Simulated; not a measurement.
# Optical response of a layer of CdCl2 (model structure), part 2 of 2

Wanted: the polarisability per area and the absorbance of a CdCl2 (model structure) sheet. The cell was made here by substitution or stacking, whether or not such a phase is known.

DFT, PBE, plane-wave PAW, default files, scalar-relativistic, independent-particle optical response without local fields.

So far: The structure; Relaxation.

### 3. Ground state and bands

First the ground state: is it a metal or has it a gap?

This step: DFT, PBE, plane-wave PAW, default files, scalar-relativistic, ground state.

The cell differs from the one that the last finished run ended in (c 29.459 → 17.930 Å).

Input file input.yaml:

```yaml
crystal:
  lattice:
    - [4.0747388429, 0.0, 0.0]
    - [0.0, 4.0747388429, 0.0]
    - [0.0, 0.0, 17.93]
  atoms:
    - { symbol: Cd, position: [0.0, 0.0, 0.5] }
    - { symbol: Cl, position: [0.5, 0.0, 0.5816279707] }
    - { symbol: Cl, position: [0.0, 0.5, 0.4183720293] }
kpoints:
  mp_grid: { grid: [7, 7, 1] }
  band_path:
    path: [[0.5, 0.5, 0.0], [0.0, 0.0, 0.0], [0.0, 0.5, 0.0], [0.5, 0.5, 0.0]]
    npoints: 20
scf:
  occupations: { method: fermi_dirac, width: 0.05 }
  n_extra_bands: 7
hamiltonian:
  xc: pbe
  pseudopotentials: { kind: paw }
output:
  forces: true
  stress: true
  populations: true
  write_bands: true
```

Launch:

```bash
$ dft run input.yaml --threads 4 --pin off --max-ram 8192MiB --backend cpu --events-out ev --progress --plain --runs-dir out
```

Numbers of over 12 decimals in the logs are rounded to 6 here.

Log:

```text
[...]
Crystal: 3 atoms, lattice volume = 297.701 Å³
Basis set: ecut = 420 eV, 5851 PW (Γ), exchange–correlation on 60×60×240 points (8 copies of the dense FFT grid, shifted against one another)
Bands: 24, of which v1, the nominal top of the filled ones, is band 17 counted from 1 (16 counted from 0)
Symmetry: 8 space group operations
[...]
k-points: 10 of 49
[...]
SCF iter   1: F=—  HF=-10416.621554 eV  |F-HF|=—  |Δ(HF+E_count)|=         —  Δρ=3.75e-4  dr2=8.47e-4  ethr=1.77e-3  ⟨swp⟩=8.9  Hψ=1415  notcnv=0  defer=9
[...]
SCF iter   7: F=-10416.624019 eV  HF=-10416.624019 eV  |F-HF|=1.38e-9  |Δ(HF+E_count)|=   2.03e-8  Δρ=1.15e-6  dr2=3.36e-9  ethr=2.94e-10  ⟨swp⟩=12.2  Hψ=1270  notcnv=0
SCF 1 converged in 7 iterations: F = -10416.624019 eV  dr2 = 3.36e-9
[...]
NSCF: frozen V_eff on 61 k-points
SCF converged after 7 iterations
Free energy (F): -10416.624019 eV
[...]
Internal energy: -10416.624019 eV  (E = F + TS)
E sigma→0 (E₀):  -10416.624019 eV
Fermi energy:    -3.112911 eV
[...]
--- Forces (eV/Å), atoms counted from 1 ---
  atom   1  Cd     0.00000000     0.00000000     0.00000000
  atom   2  Cl     0.00000000     0.00000000     0.00085923
  atom   3  Cl     0.00000000     0.00000000    -0.00085923
  max |Σ_I F_I| component: 6.20e-25 eV/Å
--- Stress (GPa, compression-positive) ---
        0.002512       0.000000       0.000000
        0.000000       0.002512       0.000000
        0.000000       0.000000       0.001325
  P = ⅓ Tr σ = 0.0021 GPa (0.021 kbar)
--- Band table (eV; the first three rows and the last of 10) ---
  k-point 0: bands = [... 13 lower, -5.9307, -5.2766, -4.9967, -4.9967, -1.3512, 1.0172, 2.6486, 2.8149, ... 3 higher]
  k-point 1: bands = [... 13 lower, -5.8790, -5.3078, -5.1399, -5.0009, -1.0709, 1.3877, 2.7401, 2.9331, ... 3 higher]
  k-point 2: bands = [... 13 lower, -5.7563, -5.4968, -5.2948, -5.0162, -0.5780, 2.1745, 2.7511, 3.3407, ... 3 higher]
  k-point 9: bands = [... 13 lower, -6.0752, -5.9873, -5.7195, -5.5527, 0.8725, 2.0439, 2.0767, 4.7387, ... 3 higher]
--- Löwdin populations: 3 sites ---
  site symbol       q [e]
     0     Cd     18.6293
     1     Cl      7.5909
     2     Cl      7.5909
  spilling = 0.005556 (of n_electrons = 34.000000)
```

The job ended after 5.5 s (4 threads of AMD EPYC 7R43, shared host; peak memory 0.7 GiB).

The column dr2 measures how far the density is from self-consistency, as an energy; F and HF (Harris–Foulkes) agree once it is small.

This step gave:

| Property | Result |
| --- | --- |
| free energy | -10416.6240 eV |
| Fermi energy | -3.113 eV |
| gap by band count | 3.646 eV |
| electrons | 34 |
| symmetry operations | 8 |
| gap on the k-mesh | 3.646 eV |
| gap on the path | 3.646 eV |
| least direct gap on the path | 3.646 eV |

There is a gap, 3.65 eV on the path, so no carriers' term is needed.

Electronic bands along the path, in eV, zero at the Fermi level; v1 is the highest filled band, c1 the lowest empty one:

| point | v4 | v3 | v2 | v1 | c1 | c2 | c3 | c4 |
| --- | --- | --- | --- | --- | --- | --- | --- | --- |
| M | -2.92 | -2.92 | -2.68 | -2.49 | 4.05 | 5.07 | 5.07 | 7.91 |
| Γ | -2.82 | -2.16 | -1.88 | -1.88 | 1.76 | 4.13 | 5.76 | 5.93 |
| X | -2.52 | -2.45 | -2.36 | -1.93 | 2.86 | 5.63 | 6.54 | 7.21 |
| M | -2.92 | -2.92 | -2.68 | -2.49 | 4.05 | 5.07 | 5.07 | 7.91 |

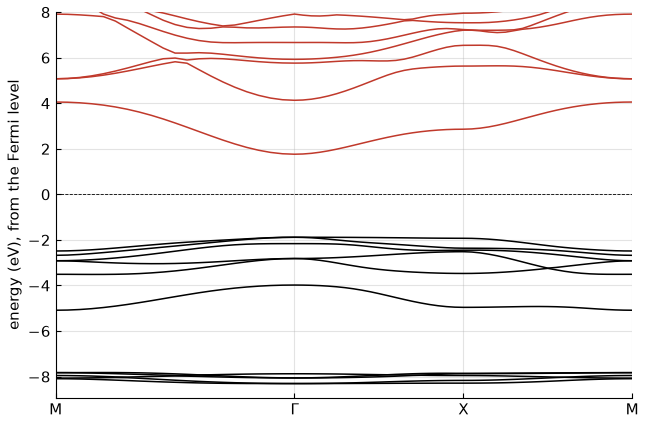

Electronic bands along the path; lines of filled and empty bands in two colours.

### 4. Spectrum

With the density converged, the vertical transitions are summed over the zone.

This step: DFT, PBE, plane-wave PAW, default files, scalar-relativistic, independent-particle optical response without local fields.

input.yaml, the sections that differ from step 3:

```yaml
kpoints:
  mp_grid: { grid: [7, 7, 1] }
scf:
  occupations: { method: fixed }
output:
  optics:
    e_range: [0, 10]
    de: 0.05
    sigma: 0.05
    nscf_kmesh: { grid: [12, 12, 1] }
    bands: { spectra_wanted_up_to: 10 }
# crystal, hamiltonian: as in step 3
```

Log:

```text
[...]
Crystal: 3 atoms, lattice volume = 297.701 Å³
Basis set: ecut = 420 eV, 5851 PW (Γ)
Bands: 21, of which v1, the nominal top of the filled ones, is band 17 counted from 1 (16 counted from 0)
Symmetry: 8 space group operations
[...]
k-points: 10 of 49
[...]
SCF iter   1: F=—  HF=-10416.622373 eV  |F-HF|=—  |Δ(HF+E_count)|=         —  Δρ=3.33e-4  dr2=5.57e-4  ethr=1.77e-3  ⟨swp⟩=5.1  Hψ=1027  notcnv=0  defer=16
[...]
SCF iter   8: F=-10416.624038 eV  HF=-10416.624038 eV  |F-HF|=0.00e0  |Δ(HF+E_count)|=  1.38e-10  Δρ=5.13e-8  dr2=8.53e-12  ethr=1.00e-12  ⟨swp⟩=10.2  Hψ=1078  notcnv=0
SCF 1 converged in 8 iterations: F = -10416.624038 eV  dr2 = 8.53e-12
[...]
output.optics: what the bands over the 37 summed would add to eps1, eps2 and the energy-loss function is held between a lower and an upper bound (12 Lanczos steps). eps1, eps2 and their loss function (loss_summed_bands) are given on every row as the summed bands alone make them. Along an axis, on a row where the two bounds hold the loss function to about 1 % of the greater of itself and 0.5 % of |1/eps|, its cell (loss_completed) is given, with the completed eps1 and eps2 that it is formed of (a cell that is left empty reads nan in the table and null in the record). The two bounds hold it so along every axis on all 201 rows up to 10.000 eV. [rest of the remark cut]
SCF converged after 8 iterations
Free energy (F): -10416.624038 eV
[...]
Internal energy: -10416.624038 eV  (E = F + TS)
E sigma→0 (E₀):  -10416.624038 eV
Fermi energy:    -4.996699 eV
[...]
--- Band table (eV; the first three rows and the last of 10) ---
  k-point 0: bands = [... 13 lower, -5.9306, -5.2766, -4.9967, -4.9967, -1.3511, 1.0172, 2.6463, 2.8172]
  k-point 1: bands = [... 13 lower, -5.8790, -5.3077, -5.1399, -5.0009, -1.0708, 1.3877, 2.7391, 2.9344]
  k-point 2: bands = [... 13 lower, -5.7563, -5.4968, -5.2947, -5.0161, -0.5779, 2.1747, 2.7513, 3.3401]
  k-point 9: bands = [... 13 lower, -6.0751, -5.9872, -5.7194, -5.5526, 0.8725, 2.0438, 2.0767, 4.7387]
```

The job ended after 32 s (4 threads; peak memory 0.92 GiB; 2 min of CPU time).

Read-outs, printed or worked out from the files:

- static polarisability along x: 1.040 Å
- onset (0.5 % absorbance, or the direct gap if higher): 3.646 eV
- strongest absorbance peak: 8.120 eV
- peak absorbance: 12.52 %
- least direct gap on the mesh: 3.646 eV
- bands summed: 37
- spectra valid up to: 13.93 eV
- program's estimate of the k-sum error in Im epsilon: 0.18 %
- electrons in the f-sum: 11.88

The absorbance of the free sheet, E ∥ x or y has structure finer than the step of the table below, so its rows give means over 0.5 eV, whole bins alone (the curve runs from 0 to 10 eV). Peaks (eV: height): 5.40: 7.55, 6.95: 5.17, 8.10: 12.3, 8.65: 9.48.

The absorbance of the free sheet, E ∥ x or y by photon energy; means over each step:

| photon energy (eV) | absorbance of the free sheet, E ∥ x or y (%) |
| --- | --- |
| 3.0 | 0 |
| 3.5 | 0.320 |
| 4.0 | 1.43 |
| 4.5 | 1.71 |
| 5.0 | 2.83 |
| 5.5 | 4.98 |
| 6.0 | 2.69 |
| 6.5 | 2.63 |
| 7.0 | 3.41 |
| 7.5 | 4.24 |
| 8.0 | 9.52 |
| 8.5 | 7.25 |
| 9.0 | 7.27 |
| 9.5 | 6.21 |

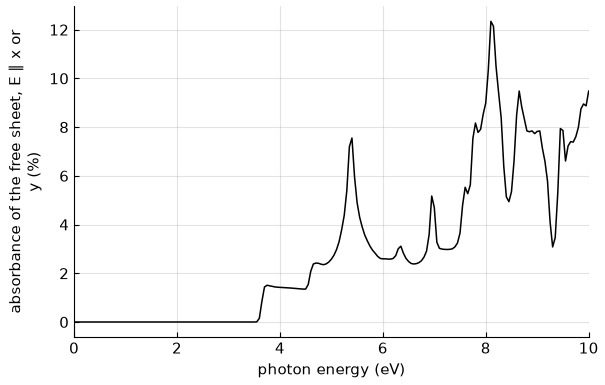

Absorbance of the free sheet, E ∥ x or y, plotted against photon energy.

The Im polarisability per area, E ∥ x or y has structure finer than the step of the table below, so its rows give means over 0.5 eV, whole bins alone (the curve runs from 0 to 10 eV). Peaks (eV: height): 5.40: 2.38, 6.95: 1.23, 8.10: 2.75, 8.65: 1.91.

The Im polarisability per area, E ∥ x or y by photon energy; means over each step:

| photon energy (eV) | Im polarisability per area, E ∥ x or y (Å) |
| --- | --- |
| 3.0 | 0 |
| 3.5 | 0.138 |
| 4.0 | 0.571 |
| 4.5 | 0.606 |
| 5.0 | 0.914 |
| 5.5 | 1.52 |
| 6.0 | 0.726 |
| 6.5 | 0.654 |
| 7.0 | 0.794 |
| 7.5 | 0.929 |
| 8.0 | 2.08 |
| 8.5 | 1.45 |
| 9.0 | 1.37 |
| 9.5 | 1.10 |

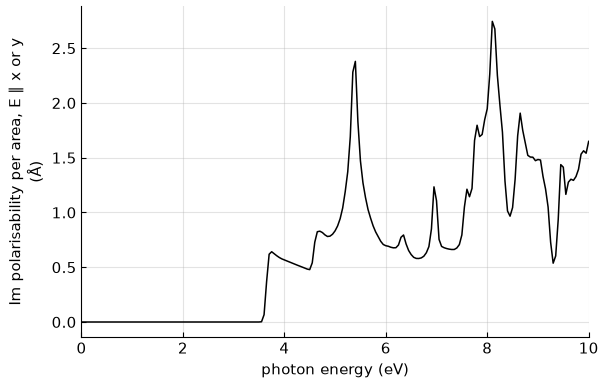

Im polarisability per area, E ∥ x or y against photon energy.

Re polarisability per area, E ∥ x or y against photon energy:

| photon energy (eV) | Re polarisability per area, E ∥ x or y (Å) |
| --- | --- |
| 0 | 1.04 |
| 1 | 1.06 |
| 2 | 1.13 |
| 3 | 1.32 |
| 4 | 1.46 |
| 5 | 1.63 |
| 6 | 0.751 |
| 7 | 0.774 |
| 8 | 1.43 |
| 9 | 0.187 |
| 10 | 0.613 |

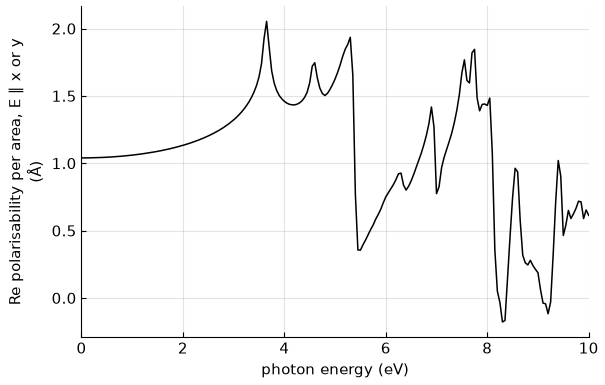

Re polarisability per area, E ∥ x or y against photon energy.

### 5. Static response with local fields

A static field by perturbation theory: the induced potential is included, and the Born charges come with it.

This step: DFT, PBE, plane-wave PAW, default files, scalar-relativistic, static field response by perturbation theory with local fields.

input.yaml, the sections that differ from step 4:

```yaml
crystal:
  lattice:
    - [4.0747388429, 0.0, 0.0]
    - [0.0, 4.0747388429, 0.0]
    - [0.0, 0.0, 17.93]
  atoms:
    - { symbol: Cd, position: [0.0, 0.0, 0.5] }
    - { symbol: Cl, position: [0.5, 0.0, 0.5816279707] }
    - { symbol: Cl, position: [0.0, 0.5, 0.4183720293] }
  periodic: [true, true, false]
dielectric: {}
# kpoints, scf, hamiltonian: as in step 4
# output: removed
```

Log:

```text
[...]
Warning: crystal.symmetry: narrowed to the stabiliser of the run's FFT grids — unitary ops 8 → 4. A dielectric: run reduces its k-points by its symmetry operations and, unless it solves one direction alone, fills in the field directions that it does not solve by them, which is exact only for operations that map its FFT grids onto themselves: under any other, a row that it fills in would bear another direction's share of the grids' error, or an atom's Born charges a like atom's. Excluded: 4 operations. The run can therefore solve more perturbations, solve them on more k-points, or both, and cost more. [rest of the remark cut]
[...]
Crystal: 3 atoms, lattice volume = 492.366 Å³
Basis set: ecut = 420 eV, 9651 PW (Γ), exchange–correlation on 60×60×400 points (8 copies of the dense FFT grid, shifted against one another)
Bands: 21, of which v1, the nominal top of the filled ones, is band 17 counted from 1 (16 counted from 0)
Symmetry: 8 space group operations
k-points: 25 of 49 (irreducible under 1 space group operation, time reversal used)
[...]
SCF iter   1: F=—  HF=-10416.622093 eV  |F-HF|=—  |Δ(HF+E_count)|=         —  Δρ=3.09e-4  dr2=6.56e-4  ethr=1.77e-3  ⟨swp⟩=7.0  Hψ=2866  notcnv=0  defer=44
[...]
SCF iter   8: F=-10416.624021 eV  HF=-10416.624021 eV  |F-HF|=8.37e-11  |Δ(HF+E_count)|=  4.18e-10  Δρ=4.86e-8  dr2=1.44e-11  ethr=1.00e-12  ⟨swp⟩=19.3  Hψ=3213  notcnv=0
SCF 1 converged in 8 iterations: F = -10416.624021 eV  dr2 = 1.44e-11
[...]
DFPT response loops at Γ: preconditioner auto → none (the input reference at scf.mixing.eps_inf says where Resta's filter doesn't serve); β = 0.50; Broyden in place of MSR1
── the response to a field inside a basis, on 8×8×1 k-points: an SCF that follows is theirs, and a resumed run solves both again ──
Bands: 18, of which v1, the nominal top of the filled ones, is band 17 counted from 1 (16 counted from 0)
k-points: 16 of 64 (irreducible under 4 space group operations)
[...]
Eigensolver: Dense (16 Hₖ)
SCF iter   1: F=—  HF=-10416.617091 eV  |F-HF|=—  |Δ(HF+E_count)|=         —  Δρ=8.46e-5  dr2=6.07e-6  ethr=1.00e-1
[...]
SCF iter   4: F=-10416.617099 eV  HF=-10416.617099 eV  |F-HF|=1.28e-9  |Δ(HF+E_count)|=   7.30e-8  Δρ=1.02e-6  dr2=3.51e-9  ethr=8.51e-10
SCF 1 converged in 4 iterations: F = -10416.617099 eV  dr2 = 3.51e-9
[...]
SCF converged after 8 iterations
Free energy (F): -10416.624021 eV
[...]
Internal energy: -10416.624021 eV  (E = F + TS)
E sigma→0 (E₀):  -10416.624021 eV
Fermi energy:    -7.962106 eV
[...]
--- Band table (eV; the first three rows and the last of 25) ---
  k-point 0: bands = [... 13 lower, -8.8961, -8.2420, -7.9621, -7.9621, -4.3165, -1.9484 (-1.9484°), -0.2623, -0.2283]
  k-point 1: bands = [... 13 lower, -8.8444, -8.2731, -8.1053, -7.9663, -4.0363, -1.5779 (-1.5779°), -0.1993, -0.0745]
  k-point 2: bands = [... 13 lower, -8.7217, -8.4622, -8.2602, -7.9815, -3.5434, -0.7914 (-0.7915°), -0.2129, 0.3855]
  k-point 24: bands = [... 13 lower, -8.9237, -8.5763, -8.4342, -8.1321, -2.9298, -0.4520, 0.2434, 0.8038]
  ° read free of the cell's end (the report's vacuum.weakly_bound_levels)
--- Dielectric response (ions clamped): 3 representative field directions + reference, inside a basis on a mesh of 64 k-points (Σ response iterations 18) ---
  ε∞ (high-frequency dielectric tensor):
        1.382230     0.000000     0.000000
        0.000000     1.382230     0.000000
        0.000000     0.000000     1.123526
  α∞ (the layer's polarisability for a field applied outside it; Å, Gaussian; ε∞ is over the cell's 29.654 Å):
        0.901993     0.000000     0.000000
        0.000000     0.901993     0.000000
        0.000000     0.000000     0.291498
  Born effective charges Z* (e; rows j = field, columns β = displacement):
    site 0:
         2.32714    0.00000   -0.00000
         0.00000    2.32714    0.00000
         0.00000    0.00000    0.57455
    site 1:
        -1.74950    0.00000   -0.00000
         0.00000   -0.57764    0.00000
        -0.00000    0.00000   -0.28728
    site 2:
        -0.57764    0.00000    0.00000
         0.00000   -1.74950    0.00000
         0.00000    0.00000   -0.28728
  Z* charge neutrality: 9.415e-4 e pre-enforcement
  solved inside a basis spanned on kpoints, on 8×8×1 k-points, its susceptibility summed on 12×12×1: ε∞ is read to err by 1.4e-3, Z* by 2.2e-2 e (field_mesh: kpoints solves on kpoints); Z* is corrected for what the basis lacks
```

Wall time 76 s (4 threads); peak memory 1.8 GiB.

Read-outs, printed or worked out from the files:

* static polarisability along x: 0.902 Å

Polarisability per area with local fields (Å):

```
0.9020 0.0000 0.0000
0.0000 0.9020 0.0000
0.0000 0.0000 0.2915
```

Diagonal elements. Born, by row:

| atom | Z*xx (e) | Z*yy (e) | Z*zz (e) |
| --- | --- | --- | --- |
| Cd1 | 2.327 | 2.327 | 0.575 |
| Cl2 | -1.75 | -0.578 | -0.287 |
| Cl3 | -0.578 | -1.75 | -0.287 |

The principal values of the polarisability per area with local fields are 0.2915, 0.9020 and 0.9020 Å.

### 6. Outcome

| Property | Result |
| --- | --- |
| gap on the path | 3.65 eV |
| least direct gap on the path | 3.65 eV |
| static polarisability along x | 1.04 Å |
| onset (0.5 % absorbance, or the direct gap if higher) | 3.65 eV |
| strongest absorbance peak | 8.12 eV |
| peak absorbance | 12.5 % |
| static polarisability along x (static response with local fields) | 0.902 Å |

**Reading.** At this level (PBE, independent particles) the CdCl2 sheet has a static in-plane polarisability of 1.04 Å (0.90 Å with local fields) and absorbs 0.0 % of green light at normal incidence. The gap on the path is direct, 3.65 eV. In the base run the highest peak of the absorbance is 12.5 % of normally incident light, at 8.12 eV (E ∥ x, up to 10 eV). With local fields and the functional's kernel the static response is 0.902 against 1.04 for independent particles (-13 %). In the base spectrum excitons and phonon-assisted transitions are missing, and so are local fields; PBE gaps are as a rule too small, which pulls the onset down and the polarisability up. In the base run ε includes the program's bounded estimate of what the bands above those summed add. In the base run the cell is 17.9 Å high, and the in-plane polarisability is (ε − 1) times that height over 4π; a run in another cell uses its own height.

[Logs are printed without paths, hosts, clocks, repeated set-up lines and the standing remarks that a program may print on its own settings, such as how far it seeks lower states.]

[Hosts, paths, dates, database ids (printed as entryN), source tags and the programs' standing remarks are cut or masked in the printed files.]
